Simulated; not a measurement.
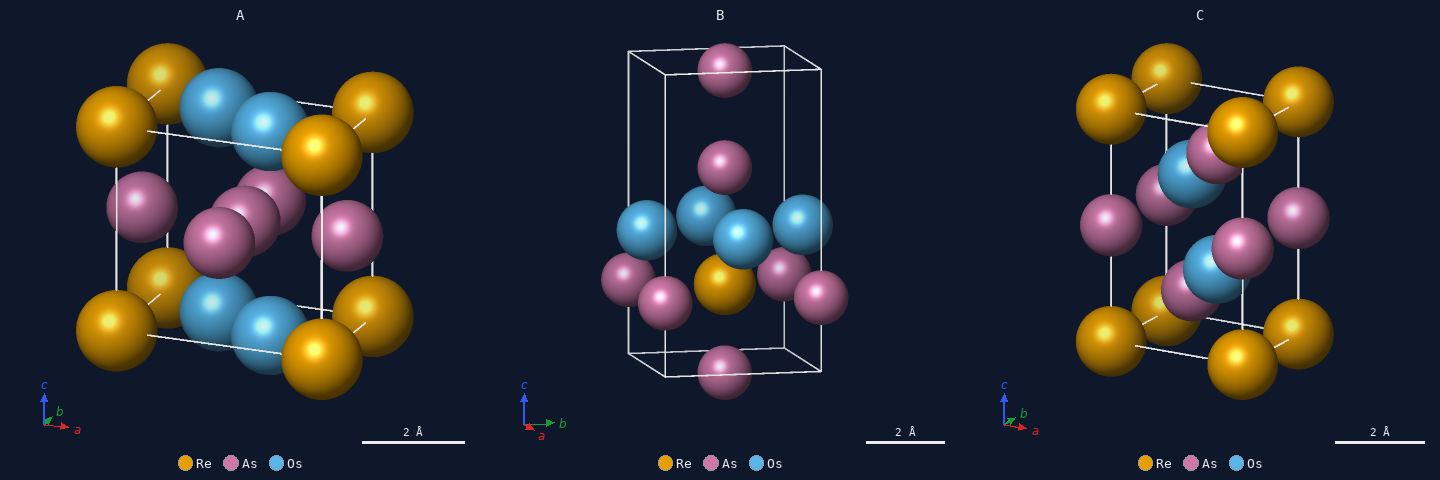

Three structures of ReAs$_{3}$Os$_{2}$, each relaxed to rest (conventional cells in solid outline, small ones repeated, each panel with its own scale). Method: DFT PBE, scalar-relativistic, plane waves, PAW, without spin polarisation.

### Name the structure in each panel.

A: CeCo₃B₂ type, P6/mmm; B: 6 atoms a cell on a primitive tetragonal lattice, P4mm; C: 6 atoms a cell on a primitive hexagonal lattice, P-3m1.

### Rank them by energy, lowest first.

C, then B (+234 meV/atom) and A (+870 meV/atom), energies at zero smearing.

### Collect the results in a table.

| panel | structure | E − E(lowest) (meV/atom) | volume (Å³/atom) | gap (eV) |
| --- | --- | --- | --- | --- |
| C | P-3m1 | 0 | 14.7 | metal |
| B | P4mm | 234 | 22.6 | metal |
| A | P6/mmm | 870 | 16.8 | metal |

Some of these may be structure types tried for this composition rather than known phases, and the most stable form need not be among them. Gaps are taken on the k-mesh or band path of each run.

Wall time of the runs with 6 atoms in the input: PBE cell relaxation, 2.6 min; PBE single point (2 runs), 3 to 5.9 min each. They ran on one thread of Arm Neoverse V1. Each time covers all that its run computed. The hosts were shared, so the times are rough. The program was a development build.
